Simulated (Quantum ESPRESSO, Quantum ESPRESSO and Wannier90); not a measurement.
**MnIr: anomalous Hall and Nernst conductivities from Wannier functions**

Aim: the intrinsic anomalous Hall and Nernst conductivities of MnIr, and how far they are converged.

Program: Quantum ESPRESSO and Wannier90. Level of theory: PBE, plane waves, spinors with spin–orbit coupling; Wannier interpolation. Results are calculated unless marked as measured.

## 1. The structure

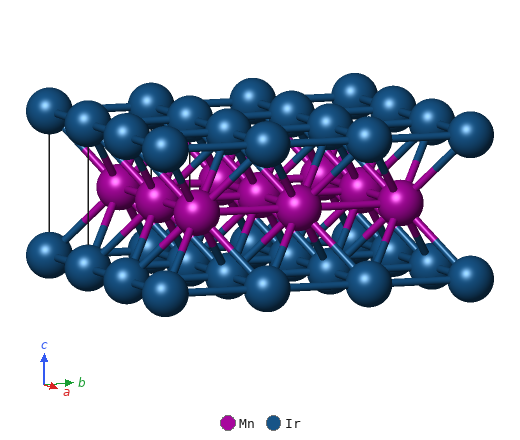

The starting structure, seen slightly off an axis (manganese purple, iridium blue). 3×3×1 cells are drawn. Some periodic images of atoms are drawn too.

The cell is taken from the Crystallography Open Database. 

## 2. Self-consistent run

Without spin–orbit coupling the anomalous Hall conductivity of a collinear magnet vanishes, so the run uses two-component states. It also sets the energy scale for the windows of the Wannier step. With the coupling on, the direction of the moments lowers the symmetry and decides which components may be finite.

Starting order: parallel moments, majority spin along (0.00, 0.00, 1.00).

scf.in reads:

```
&control
  calculation = 'scf', prefix = 'w', outdir = './tmp', pseudo_dir = './pseudo'
/
&system
  ibrav = 0, nat = 2, ntyp = 2
  ecutwfc = 82
  occupations = 'smearing', smearing = 'fd', degauss = 0.003675
  nbnd = 55
  noncolin = .true., lspinorb = .true.
  starting_magnetization(1) = 0.350, angle1(1) = 0.0000, angle2(1) = 0.0000
/
&electrons
  conv_thr = 1e-09, mixing_beta = 0.4, mixing_mode = 'plain', electron_maxstep = 100
/
CELL_PARAMETERS angstrom
 2.72589664 0.00000000 0.00000000
 0.00000000 2.72589664 0.00000000
 0.00000000 0.00000000 3.64300000
ATOMIC_SPECIES
 Mn 1.0 Mn.upf
 Ir 1.0 Ir.upf
ATOMIC_POSITIONS crystal
 Mn 0.50000000 0.50000000 0.50000000
 Ir 0.00000000 0.00000000 0.00000000
K_POINTS automatic
 8 8 6 0 0 0
```

Run with:

```console
> OMP_NUM_THREADS=1 mpirun -n 4 pw.x -nk 4 -in scf.in > scf.out
```

The program printed:

```text
[excerpt: banner, timings and solver notes left out]
Program PWSCF v.7.5 starts
     bravais-lattice index     =            0
     lattice parameter (alat)  =       5.1512  a.u.
     unit-cell volume          =     182.6731 (a.u.)^3
     number of atoms/cell      =            2
     number of atomic types    =            2
     number of electrons       =        32.00
     number of Kohn-Sham states=           55
     kinetic-energy cutoff     =      82.0000  Ry
     charge density cutoff     =     328.0000  Ry
     scf convergence threshold =      1.0E-09
     mixing beta               =       0.4000
     number of iterations used =            8  plain     mixing
     Exchange-correlation= PBE
                           (   1   4   3   4   0   0   0)
     Noncollinear calculation with spin-orbit
     celldm(1)=   5.151198  celldm(2)=   0.000000  celldm(3)=   0.000000
     celldm(4)=   0.000000  celldm(5)=   0.000000  celldm(6)=   0.000000
     crystal axes: (cart. coord. in units of alat)
               a(1) = (   1.000000   0.000000   0.000000 )
               a(2) = (   0.000000   1.000000   0.000000 )
               a(3) = (   0.000000   0.000000   1.336441 )
     reciprocal axes: (cart. coord. in units 2 pi/alat)
               b(1) = (  1.000000  0.000000  0.000000 )
[... cut ...]
     estimated scf accuracy    <       0.00000001 Ry
     total magnetization       =    -0.00    -0.00     2.77 Bohr mag/cell
     absolute magnetization    =     3.12 Bohr mag/cell
     iteration #100     ecut=    82.00 Ry     beta= 0.40
     total energy              =    -448.54360680 Ry
     estimated scf accuracy    <       0.00000002 Ry
     total magnetization       =     0.00    -0.00     2.77 Bohr mag/cell
     absolute magnetization    =     3.12 Bohr mag/cell
     End of self-consistent calculation
     convergence NOT achieved after 100 iterations: stopping
     XML data file, charge density
     Called by init_run:
     Called by electrons:
     Called by c_bands:
     Called by *egterg:
     Called by h_psi:
                                        0.00s GPU  (    6406 calls)
     General routines
     Parallel routines
=------------------------------------------------------------------------------=
   JOB DONE.
=------------------------------------------------------------------------------=
=------------------------------------------------------------------------------=
   JOB DONE.
=------------------------------------------------------------------------------=
```

Run time: 9.5 min. Hardware: 4 MPI ranks of Arm Neoverse V2, shared host.

The run stopped without converging, so none of its numbers is a property of the system.

## 3. Outcome

```yaml
hall_conductivities: none obtained
```

What this shows: The self-consistent run didn't converge, so no Wannier model was built.

[Logs and program files are shortened in this print: banners, set-up blocks, solver, clock and traceback lines can be left out without a mark of their own.]

[Logs are printed without paths, hosts, clocks, repeated set-up lines and the standing remarks that a program may print on its own settings, such as how far it seeks lower states.]

[Hosts, paths, dates, database ids (printed as entryN), source tags and the programs' standing remarks are cut or masked in the printed files.]

[Where a cell is said to come from a database of computed structures, the database is the Materials Project.]

[Lattice constants of own cells that a recipe calls measured were typed without a cited source.]
